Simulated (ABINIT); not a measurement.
# Selenium (P3_121, 3 atoms a cell): G0W0 with and without spin-orbit coupling

Wanted: the effect of spin-orbit coupling on the quasiparticle gap of Selenium (P3_121, 3 atoms a cell).

Program: ABINIT 10.8.3. Level of theory: PBE and many-body steps on it, plane waves. Results are calculated unless marked as measured.

**What was measured.**

- Gap 1.68 eV: quasiparticle gap from dI/dV; STS; 78 K; film (ultrathin trigonal Se film on Te film) (“Selenium / Tellurium Two-Dimensional Structures: from Isovalent Se Dopants in Te to Atomically Thin Se Films”, 2023, arxiv:2307.02723).

- Gap 1.95 ± 0.04 eV: optical gap from Tauc plot, consistent with EQE derivative; UV-vis absorption; film (evaporated film annealed at 200 C for 2 min) (“Ultrathin high band gap solar cells with improved efficiencies from the world’s oldest photovoltaic material”, 2017, pmc:5613033).

## Step 1: The structure

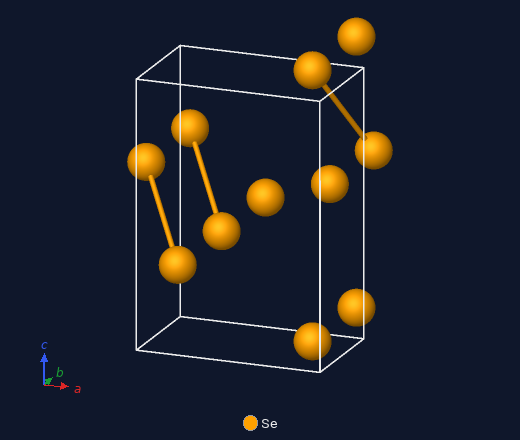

The starting structure, seen slightly off an axis (selenium orange). 1×2×1 cells are drawn. Bonds to atoms that aren't drawn are left out. Some periodic images of atoms are drawn too.

The cell and positions come from the Crystallography Open Database and are kept as given unless a step says otherwise.

## Step 2: Empty states on the mesh, 3×3×2 mesh, 100 bands

This step: ABINIT 10.8.3; DFT, PBE, plane waves, norm-conserving pseudopotentials.

The sums over transitions need many empty states on a uniform mesh; this step solves for them.

run.abi reads:

```
acell 3*1.0 Angstrom
rprim 
  4.366199999998 0.000000000000 0.000000000000
  -2.183099999999 3.781240118002 0.000000000000
  0.000000000000 0.000000000000 4.953600000000
ntypat 1
znucl 34
natom 3
typat 1 1 1
xred 
  0.225400000000 0.000000000000 0.333333333333
  0.000000000000 0.225400000000 0.666666666667
  0.774600000000 0.774600000000 -0.000000000000
pp_dirpath "pseudos"
pseudos "Se.upf"
ecut 48
ngkpt 3 3 2
nshiftk 1
shiftk 0 0 0
kptopt 1
chksymbreak 0
iscf -2
irdden 1
istwfk *1
nband 100
nbdbuf 8
tolwfr 1e-09
nstep 60
prtvol 0
indata_prefix "in"
outdata_prefix "out"
tmpdata_prefix "tmp"
```

The run is started by

```sh
> OMP_NUM_THREADS=1 mpirun -n 4 abinit run.abi > log
```

Numbers of over 12 decimals in the logs are rounded to 6 here.

What it wrote:

```text
.Version 10.8.3 of ABINIT. v10.8.2 released Aug 2026.

 Symmetries : space group P3_1 2 1 (#152); Bravais hP (primitive hexag.)
[... echo of the input left out ...]
== DATASET  1 ==================================================================
-   mpi_nproc: 4, omp_nthreads: 1 (-1 if OMP is not activated)

--- !DatasetInfo
iteration_state: {dtset: 1, }
dimensions: {natom: 3, nkpt: 6, mband: 100, nsppol: 1, nspinor: 1, nspden: 1, mpw: 8799, }
cutoff_energies: {ecut:  48.0, pawecutdg:  -1.0, }
[...]
1.40807    1.40807    1.42275    1.44566    1.45488    1.45488    1.47136    1.48979
   1.48979    1.57746    1.57746    1.58311    1.58644    1.62610    1.62611    1.64383
   1.66093    1.66093    1.71069    1.74371
 prteigrs : prtvol=0 or 1, do not print more k-points.

== END DATASET(S) ==============================================================
================================================================================

 -outvars: echo values of variables after computation  --------
            nband         100
             nkpt           6
          spgroup         152
 [... the other variables as echoed above ...]

 Calculation completed.
```

Elapsed: 37 s, on 4 MPI ranks of Arm Neoverse V2, shared host; peak memory 0.4 GiB; 2.5 min of CPU time.

Numbers from this step:

| Item | Value |
| --- | --- |
| gap | 1.261 eV |
| k of the valence top | 0.3333, 0.3333, 0.5 |
| k of the conduction bottom | 0.3333, 0.3333, 0.5 |
| least direct gap | 1.261 eV |
| k points computed | 6 |
| lowest point of the top converged band, above the valence top | 37.47 eV |

On this mesh the gap is 1.261 eV.

The density comes from a self-consistent run that is not shown.

## Step 3: Screening, 3×3×2 mesh, 92 bands, screening to 98 eV

The RPA dielectric matrix is built and inverted for each q.

This step: RPA screening on PBE, plane waves, norm-conserving pseudopotentials.

run.abi: that of step 2 with these lines changed.

```diff
@@ -21,10 +21,11 @@
 chksymbreak 0
-iscf -2
-irdden 1
 istwfk *1
-nband 100
-nbdbuf 8
-tolwfr 1e-09
-nstep 60
-prtvol 0
+occopt 1
+irdwfk 1
+optdriver 3
+nband 92
+ecuteps 3.6
+inclvkb 0
+awtr 1
+symchi 1
 indata_prefix "in"
```

What it wrote:

```text
.Version 10.8.3 of ABINIT. v10.8.2 released Aug 2026.

 Symmetries : space group P3_1 2 1 (#152); Bravais hP (primitive hexag.)
[... echo of the input left out ...]
== DATASET  1 ==================================================================
-   mpi_nproc: 4, omp_nthreads: 1 (-1 if OMP is not activated)

--- !DatasetInfo
iteration_state: {dtset: 1, }
dimensions: {natom: 3, nkpt: 6, mband: 92, nsppol: 1, nspinor: 1, nspden: 1, mpw: 8799, }
cutoff_energies: {ecut:  48.0, pawecutdg:  -1.0, }
electrons: {nelect:   7.20000000E+01, charge:   0.00000000E+00, occopt:   1.00000000E+00, tsmear:   1.00000000E-02, }

 SCREENING: Calculation of the susceptibility and dielectric matrices

 Based on a program developped by R.W. Godby, V. Olevano, G. Onida, and L. Reining.
 Incorporated in ABINIT by V. Olevano, G.-M. Rignanese, and M. Torrent.
.Using double precision arithmetic ; gwpc =  8

[... cell and pseudopotentials left out ...]
--------------------------------------------------------------------------------

 ==== K-mesh for the wavefunctions ====
 Number of points in the irreducible wedge :     6
[... list of points left out ...]
 Together with  6 symmetry operations and time-reversal symmetry
 yields    18 points in the full Brillouin Zone.

 ==== Q-mesh for the screening function ====
 Number of points in the irreducible wedge :     6
[... list of points left out ...]
 Together with  6 symmetry operations and time-reversal symmetry
 yields    18 points in the full Brillouin Zone.

 setmesh: FFT mesh size selected  =    36x   36x   45
          total number of points  =        58320

 vcoul_init : cutoff-mode = AUXILIARY_FUNCTION
 q-points for optical limit:   1
     1)      0.000010    0.000020    0.000030

- screening: taking advantage of time-reversal symmetry
- Maximum band index for partially occupied states nbvw = 36
- Remaining bands to be divided among processors   nbcw = 56
- Number of bands treated by each node ~14

 Number of electrons calculated from density =   72.0000; Expected =   72.0000
 average of density, n =  0.130460
 r_s =    1.2231
 omega_plasma =   34.8413 [eV]

 calculating chi0 at frequencies [eV] :
  1    0.000000E+00    0.000000E+00
  2    0.000000E+00    3.484128E+01

--------------------------------------------------------------------------------
  q-point number  1        q = ( 0.000000, 0.000000, 0.000000) [r.l.u.]
--------------------------------------------------------------------------------
[... chi0 elements left out ...]
 For q-point:  0.000010 0.000020 0.000030
  dielectric constant =  19.3417
  dielectric constant without local fields =  22.0976

  Average fulfillment of the sum rule on Im[epsilon] for q-point    1 :     23.20  [%]
[... wings left out ...]
  q-point number  2        q = ( 0.333333, 0.000000, 0.000000) [r.l.u.]
--------------------------------------------------------------------------------
[... chi0 elements left out ...]
  Average fulfillment of the sum rule on Im[epsilon] for q-point    2 :     26.20  [%]

 [... 4 further q-points ...]
```

Elapsed: 25 s, on 4 MPI ranks; peak memory 1.5 GiB; 99 s of CPU time.

Numbers from this step:

- ε∞ with local fields, on this mesh, along the program's q direction: 19.34
- the same without local fields: 22.10
- plasma frequency: 34.84 eV
- plane waves in the screening matrix: 175

Local fields lower ε∞ by 12 %. On a Γ-centred mesh this coarse the value itself is usually too large, while a short band sum pulls it down.

## Step 4: Scalar-relativistic

The self-energy is evaluated for the states that the input lists, and the levels follow from it, in one-shot runs by the linearised quasiparticle equation.

This step: G0W0 on PBE, plane waves, norm-conserving pseudopotentials.

run.abi: that of step 3 with these lines changed.

```diff
@@ -24,8 +24,17 @@
 irdwfk 1
-optdriver 3
+optdriver 4
 nband 92
+gwcalctyp 0
+ecutsigx 48
+symsigma 1
+nkptgw 2
+kptgw 
+  0.3333333333 0.3333333333 0.5000000000
+  0.0000000000 0.0000000000 0.0000000000
+bdgw 
+  35 39
+  34 38
 ecuteps 3.6
-inclvkb 0
-awtr 1
-symchi 1
+irdscr 1
+ppmodel 1
 indata_prefix "in"
```

What it wrote:

```text
.Version 10.8.3 of ABINIT. v10.8.2 released Aug 2026.

 Symmetries : space group P3_1 2 1 (#152); Bravais hP (primitive hexag.)
[... echo of the input left out ...]
== DATASET  1 ==================================================================
-   mpi_nproc: 4, omp_nthreads: 1 (-1 if OMP is not activated)

--- !DatasetInfo
iteration_state: {dtset: 1, }
dimensions: {natom: 3, nkpt: 6, mband: 92, nsppol: 1, nspinor: 1, nspden: 1, mpw: 8799, }
cutoff_energies: {ecut:  48.0, pawecutdg:  -1.0, }
electrons: {nelect:   7.20000000E+01, charge:   0.00000000E+00, occopt:   1.00000000E+00, tsmear:   1.00000000E-02, }

 SIGMA: Calculation of the GW corrections

 Based on a program developped by R.W. Godby, V. Olevano, G. Onida, and L. Reining.
 Incorporated in ABINIT by V. Olevano, G.-M. Rignanese, and M. Torrent.
.Using double precision arithmetic ; gwpc =  8

[... cell and pseudopotentials left out ...]
--------------------------------------------------------------------------------

 ==== K-mesh for the wavefunctions ====
 Number of points in the irreducible wedge :     6
[... list of points left out ...]
 Together with  6 symmetry operations and time-reversal symmetry
 yields    18 points in the full Brillouin Zone.

 ==== Q-mesh for screening function ====
 Number of points in the irreducible wedge :     6
[... list of points left out ...]
 Together with  6 symmetry operations and time-reversal symmetry
 yields    18 points in the full Brillouin Zone.

 vcoul_init : cutoff-mode = AUXILIARY_FUNCTION
 q-points for optical limit:   1
     1)      0.000010    0.000020    0.000030
 setmesh: FFT mesh size selected  =    45x   45x   60
          total number of points  =       121500

 Number of electrons calculated from density =   72.0000; Expected =   72.0000
 average of density, n =  0.130460
 r_s =    1.2231
 omega_plasma =   34.8413 [eV]

 === KS Band Gaps ===
  >>>> For spin  1
   Minimum direct gap =   1.2613 [eV], located at k-point      :   0.3333  0.3333  0.5000
   Fundamental gap    =   1.2613 [eV], Top of valence bands at :   0.3333  0.3333  0.5000
                                       Bottom of conduction at :   0.3333  0.3333  0.5000
 SIGMA fundamental parameters:
 PLASMON POLE MODEL  1
 number of plane-waves for SigmaX                 8795
 number of plane-waves for SigmaC and W            175
 number of plane-waves for wavefunctions          8795
 number of bands                                    92
 number of independent spin polarizations            1
 number of spinorial components                      1
 number of k-points in IBZ                           6
 number of q-points in IBZ                           6
 number of symmetry operations                       6
 number of k-points in BZ                           18
 number of q-points in BZ                           18
 number of frequencies for dSigma/dE                 9
 frequency step for dSigma/dE [eV]                0.25
 number of omega for Sigma on real axis              0
 max omega for Sigma on real axis  [eV]           0.00
 zcut for avoiding poles [eV]                     0.10

 EPSILON^-1 parameters (SCR file):
 dimension of the eps^-1 matrix on file            175
 dimension of the eps^-1 matrix used               175
 number of plane-waves for wavefunctions          8795
 number of bands                                    92
 number of q-points in IBZ                           6
 number of frequencies                               2
 number of real frequencies                          1
 number of imag frequencies                          1

 matrix elements of self-energy operator (all in [eV])

 Perturbative Calculation

--- !SelfEnergy_ee
iteration_state: {dtset: 1, }
kpoint     : [   0.333,    0.333,    0.500, ]
spin       : 1
KS_gap     :    1.261
QP_gap     :    1.884
Delta_QP_KS:    0.623
data: !SigmaeeData |
     Band     E0 <VxcDFT>   SigX SigC(E0)      Z dSigC/dE  Sig(E)    E-E0       E
       35   4.066 -14.648 -16.592   2.105   0.789  -0.268 -14.521   0.127   4.193
       36   4.066 -14.648 -16.592   2.105   0.789  -0.268 -14.521   0.127   4.193
       37   5.327 -14.106  -9.981  -3.179   0.793  -0.260 -13.356   0.750   6.077
       38   7.003 -14.217  -9.622  -3.485   0.790  -0.266 -13.340   0.877   7.880
       39   7.003 -14.217  -9.622  -3.485   0.790  -0.266 -13.340   0.877   7.880

--- !SelfEnergy_ee
iteration_state: {dtset: 1, }
kpoint     : [   0.000,    0.000,    0.000, ]
spin       : 1
KS_gap     :    2.305
QP_gap     :    3.098
Delta_QP_KS:    0.793
data: !SigmaeeData |
     Band     E0 <VxcDFT>   SigX SigC(E0)      Z dSigC/dE  Sig(E)    E-E0       E
       34   2.240 -13.220 -16.290   2.922   0.775  -0.291 -13.335  -0.115   2.125
       35   2.240 -13.220 -16.290   2.922   0.775  -0.291 -13.335  -0.115   2.125
       36   3.873 -14.182 -16.767   2.611   0.783  -0.277 -14.162   0.020   3.893
       37   6.177 -14.122  -9.739  -3.355   0.791  -0.264 -13.309   0.813   6.991
       38   6.177 -14.122  -9.739  -3.355   0.791  -0.264 -13.309   0.813   6.991

== END DATASET(S) ==============================================================
================================================================================

 -outvars: echo values of variables after computation  --------
           etotal      0.0000000000E+00
            nband          92
             nkpt           6
          spgroup         152
 [... the other variables as echoed above ...]

 Calculation completed.
```

Run time: 5.7 s. Hardware: 4 MPI ranks; peak memory 1.1 GiB.

Numbers from this step:

* G0W0 gap on the points computed: 1.884 eV
* starting gap on the mesh: 1.261 eV
* k of the valence top: 0.3333, 0.3333, 0.5
* k of the conduction bottom: 0.3333, 0.3333, 0.5
* Z at the valence top: 0.789
* Z at the conduction bottom: 0.793
* least direct G0W0 gap on the computed points: 1.884 eV

The gap on the mesh goes from 1.26 eV to 1.88 eV, a correction of +0.62 eV.

## Step 5: Empty states on the mesh, 3×3×2 mesh, 202 bands

This step: DFT, PBE with spin-orbit coupling, plane waves, norm-conserving pseudopotentials.

run.abi: that of step 4 with these lines changed.

```diff
@@ -16,2 +16,3 @@
 ecut 48
+nspinor 2
 ngkpt 3 3 2
@@ -21,20 +22,10 @@
 chksymbreak 0
+iscf -2
+irdden 1
 istwfk *1
-occopt 1
-irdwfk 1
-optdriver 4
-nband 92
-gwcalctyp 0
-ecutsigx 48
-symsigma 1
-nkptgw 2
-kptgw 
-  0.3333333333 0.3333333333 0.5000000000
-  0.0000000000 0.0000000000 0.0000000000
-bdgw 
-  35 39
-  34 38
-ecuteps 3.6
-irdscr 1
-ppmodel 1
+nband 202
+nbdbuf 18
+tolwfr 1e-09
+nstep 60
+prtvol 0
 indata_prefix "in"
```

What it wrote:

```text
.Version 10.8.3 of ABINIT. v10.8.2 released Aug 2026.

 Symmetries : space group P3_1 2 1 (#152); Bravais hP (primitive hexag.)
[... echo of the input left out ...]
== DATASET  1 ==================================================================
-   mpi_nproc: 4, omp_nthreads: 1 (-1 if OMP is not activated)

--- !DatasetInfo
iteration_state: {dtset: 1, }
dimensions: {natom: 3, nkpt: 6, mband: 202, nsppol: 1, nspinor: 2, nspden: 1, mpw: 8799, }
cutoff_energies: {ecut:  48.0, pawecutdg:  -1.0, }
[...]
1.58654    1.58654    1.62600    1.62600    1.62626    1.62626    1.64389    1.64389
   1.66093    1.66093    1.66098    1.66098    1.71081    1.71081    1.74367    1.74382
   1.79906    1.80385
 prteigrs : prtvol=0 or 1, do not print more k-points.

== END DATASET(S) ==============================================================
================================================================================

 -outvars: echo values of variables after computation  --------
            nband         202
             nkpt           6
          spgroup         152
 [... the other variables as echoed above ...]

 Calculation completed.
```

It took 4 min on 4 MPI ranks; peak memory 0.67 GiB; 16 min of CPU time.

This step gave:

```
gap                                                           : 1.137 eV
k of the valence top                                          : 0.3333, 0.3333, 0.5
k of the conduction bottom                                    : 0.3333, 0.3333, 0.5
least direct gap                                              : 1.137 eV
k points computed                                             : 6
lowest point of the top converged band, above the valence top : 37.35 eV
```

On this mesh the gap is 1.137 eV.

The density comes from a self-consistent run that is not shown, made with spin-orbit coupling and fully relativistic files.

## Step 6: Screening, 3×3×2 mesh, 184 bands, screening to 98 eV

This step: RPA screening on PBE with spin-orbit coupling, plane waves, norm-conserving pseudopotentials.

run.abi: that of step 5 with these lines changed.

```diff
@@ -22,10 +22,11 @@
 chksymbreak 0
-iscf -2
-irdden 1
 istwfk *1
-nband 202
-nbdbuf 18
-tolwfr 1e-09
-nstep 60
-prtvol 0
+occopt 1
+irdwfk 1
+optdriver 3
+nband 184
+ecuteps 3.6
+inclvkb 0
+awtr 1
+symchi 1
 indata_prefix "in"
```

What it wrote:

```text
.Version 10.8.3 of ABINIT. v10.8.2 released Aug 2026.

 Symmetries : space group P3_1 2 1 (#152); Bravais hP (primitive hexag.)
[... echo of the input left out ...]
== DATASET  1 ==================================================================
-   mpi_nproc: 4, omp_nthreads: 1 (-1 if OMP is not activated)

--- !DatasetInfo
iteration_state: {dtset: 1, }
dimensions: {natom: 3, nkpt: 6, mband: 184, nsppol: 1, nspinor: 2, nspden: 1, mpw: 8799, }
cutoff_energies: {ecut:  48.0, pawecutdg:  -1.0, }
electrons: {nelect:   7.20000000E+01, charge:   0.00000000E+00, occopt:   1.00000000E+00, tsmear:   1.00000000E-02, }

 SCREENING: Calculation of the susceptibility and dielectric matrices

 Based on a program developped by R.W. Godby, V. Olevano, G. Onida, and L. Reining.
 Incorporated in ABINIT by V. Olevano, G.-M. Rignanese, and M. Torrent.
.Using double precision arithmetic ; gwpc =  8

[... cell and pseudopotentials left out ...]
--------------------------------------------------------------------------------

 ==== K-mesh for the wavefunctions ====
 Number of points in the irreducible wedge :     6
[... list of points left out ...]
 Together with  6 symmetry operations and time-reversal symmetry
 yields    18 points in the full Brillouin Zone.

 ==== Q-mesh for the screening function ====
 Number of points in the irreducible wedge :     6
[... list of points left out ...]
 Together with  6 symmetry operations and time-reversal symmetry
 yields    18 points in the full Brillouin Zone.

 setmesh: FFT mesh size selected  =    36x   36x   45
          total number of points  =        58320

 vcoul_init : cutoff-mode = AUXILIARY_FUNCTION
 q-points for optical limit:   1
     1)      0.000010    0.000020    0.000030

- screening: taking advantage of time-reversal symmetry
- Maximum band index for partially occupied states nbvw = 72
- Remaining bands to be divided among processors   nbcw = 112
- Number of bands treated by each node ~28

 Number of electrons calculated from density =   72.0000; Expected =   72.0000
 average of density, n =  0.130460
 r_s =    1.2231
 omega_plasma =   34.8413 [eV]

 calculating chi0 at frequencies [eV] :
  1    0.000000E+00    0.000000E+00
  2    0.000000E+00    3.484128E+01

--------------------------------------------------------------------------------
  q-point number  1        q = ( 0.000000, 0.000000, 0.000000) [r.l.u.]
--------------------------------------------------------------------------------
[... chi0 elements left out ...]
 For q-point:  0.000010 0.000020 0.000030
  dielectric constant =  19.9619
  dielectric constant without local fields =  22.7488

  Average fulfillment of the sum rule on Im[epsilon] for q-point    1 :     23.20  [%]
[... wings left out ...]
  q-point number  2        q = ( 0.333333, 0.000000, 0.000000) [r.l.u.]
--------------------------------------------------------------------------------
[... chi0 elements left out ...]
  Average fulfillment of the sum rule on Im[epsilon] for q-point    2 :     26.25  [%]

 [... 4 further q-points ...]
```

Run time: 4.3 min. Hardware: 4 MPI ranks; peak memory 5.1 GiB.

Numbers from this step:

```
ε∞ with local fields, on this mesh, along the program's q direction : 19.96
the same without local fields                                       : 22.75
plasma frequency                                                    : 34.84 eV
plane waves in the screening matrix                                 : 175
```

(Part 1 of 2 ends here.)

[Paths, hosts, dates, memory and timing lines, banners, echoed tables and standing remarks are left out of the program output.]

[Logs are printed without paths, hosts, clocks, repeated set-up lines and the standing remarks that a program may print on its own settings, such as how far it seeks lower states.]

[Runs of the session that timed out or met a known fault of the program may be left out.]

[Hosts, paths, dates, database ids (printed as entryN), source tags and the programs' standing remarks are cut or masked in the printed files.]

[G0W0 gaps are taken among the corrected bands and points alone; a level outside them can change the order at an edge.]

[Where the unnamed code stands beside ABINIT at settings called matched, ABINIT's density can come from a denser mesh and the files from another edition; pairs whose starting gaps differed by over 0.03 eV were left out, so agreement reads better than it is.]
